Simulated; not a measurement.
**Run report: Tm⁺, atomic calculation**

Tm⁺ (Z = 69, 68 electrons) in the configuration [Xe] 4f13 6s1 (4f5/2: 6, 4f7/2: 7). Computed at this level: Dirac Kohn-Sham, PBE, spin-unpolarised, spherical densities, finite nucleus (the in-house radial solver).

**The input**
```
Z 69
configuration [Xe] 4f13 6s1
relativity Dirac
functional pbe,pbe
spin unpolarised
j_filling energy
nucleus finite rms 5.2256 fm
c 137.035999084
```

Energies in input and log are in hartree, lengths in bohr (the nuclear radius in fm).

Hardware: 1 CPU thread, shared host.

**Log**
```
1s1/2   1   2.0000       -2175.91053706
2s1/2   1   2.0000        -367.10776498
2p1/2   1   2.0000        -349.96392247
2p3/2   1   4.0000        -313.94339537
3s1/2   1   2.0000         -82.68855603
3p1/2   1   2.0000         -75.13475799
3p3/2   1   4.0000         -67.52866815
3d3/2   1   4.0000         -54.62743231
3d5/2   1   6.0000         -52.96511904
4s1/2   1   2.0000         -16.48220068
4p1/2   1   2.0000         -13.44285304
4p3/2   1   4.0000         -11.72662464
4d3/2   1   4.0000          -6.72377418
4d5/2   1   6.0000          -6.41159981
4f5/2   1   6.0000          -0.38143819
4f7/2   1   7.0000          -0.33748309
5s1/2   1   2.0000          -2.20387250
5p1/2   1   2.0000          -1.38516491
5p3/2   1   4.0000          -1.17518397
6s1/2   1   1.0000          -0.33676068
Etot -13580.470449890623
Ekin 15033.888896318367
Encl -33643.55911927202
Eh 5315.928580505146
Exc -286.7288074421198
err 9.24550592289508e-09
it 17
```

**Orbitals**

```tsv
orbital	occupation	energy (eV)	⟨r⟩ (bohr)	outer maximum (bohr)
1s	2	−59209.5	0.02001	0.0126
2s	2	−9989.5	0.08430	0.0721
2p1/2	2	−9523.0	0.07008	0.0540
2p3/2	4	−8542.8	0.07746	0.0603
3s	2	−2250.1	0.2205	0.203
3p1/2	2	−2044.5	0.2103	0.191
3p3/2	4	−1837.5	0.2241	0.204
3d3/2	4	−1486.5	0.1973	0.161
3d5/2	6	−1441.3	0.2016	0.165
4s	2	−448.504	0.4978	0.465
4p1/2	2	−365.799	0.5062	0.467
4p3/2	4	−319.098	0.5381	0.495
4d3/2	4	−182.963	0.5652	0.496
4d5/2	6	−174.469	0.5765	0.505
5s	2	−59.970	1.231	1.09
5p1/2	2	−37.692	1.392	1.19
5p3/2	4	−31.978	1.506	1.28
4f5/2	6	−10.379	0.7947	0.493
4f7/2	7	−9.183	0.8170	0.499
6s	1	−9.164	3.587	3.11
```

**Slater integrals of the outer shells (hartree)**

```tsv
integral	value
F0(6s1/2,6s1/2)	0.2513
F0(6s1/2,4f7/2)	0.3273
G3(6s1/2,4f7/2)	0.0123
F0(6s1/2,4f5/2)	0.3278
G3(6s1/2,4f5/2)	0.0117
F0(6s1/2,5p3/2)	0.3125
G1(6s1/2,5p3/2)	0.0267
F0(4f7/2,4f7/2)	1.1695
```

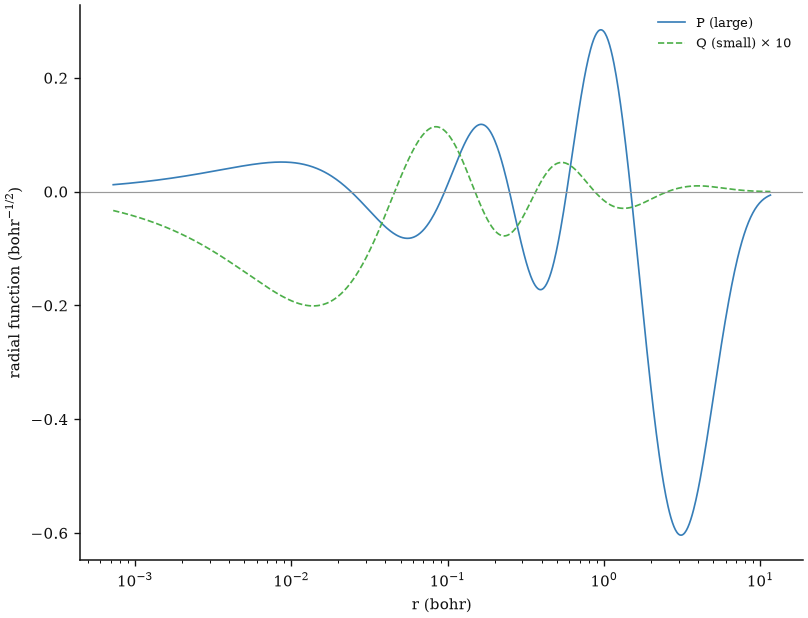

*The large and small radial components of one occupied spinor.*

It is 6s1/2. The spinor has κ = −1: the large component has l = 0 and 5 radial nodes (r = 0.0241, 0.0957, 0.248, 0.577 and 1.49 bohr), the small one has l = 1. The small component carries 0.0037 % of the norm; ⟨r⟩ = 3.59 bohr and the eigenvalue is −9.16 eV. The nodes of P give n − l − 1 and its extent picks the shell; Q has as many nodes as P for κ < 0 and one more for κ > 0.

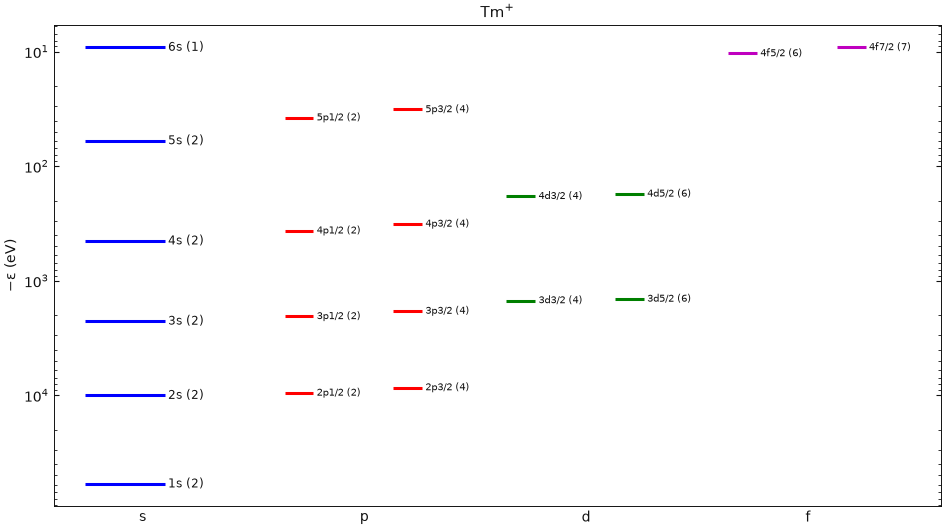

*All occupied levels, on a logarithmic scale of binding energy, are drawn by angular momentum (occupations in brackets, the lower j at the left of each column).*

The highest occupied level is 6s at −9.16 eV. The highest 3 occupied levels, from the top down, are 6s (−9.16 eV), 4f7/2 (−9.18 eV), 4f5/2 (−10.4 eV). Spin-orbit splittings: 4f 1.20 eV, 5p 5.71 eV, 4d 8.49 eV, 4p 46.7 eV.

**Summary**

```
                       quantity                value
                        outcome            converged
                   total energy  −13580.4704 hartree
                 kinetic energy   15033.8889 hartree
        electron–nucleus energy  −33643.5591 hartree
                 Hartree energy    5315.9286 hartree
    exchange–correlation energy  −286.728807 hartree
radius at density 0.001 e/bohr³            4.35 bohr
                 SCF iterations                   17
```

The run behind this took 0.18 s of wall time on one thread (processor not recorded).
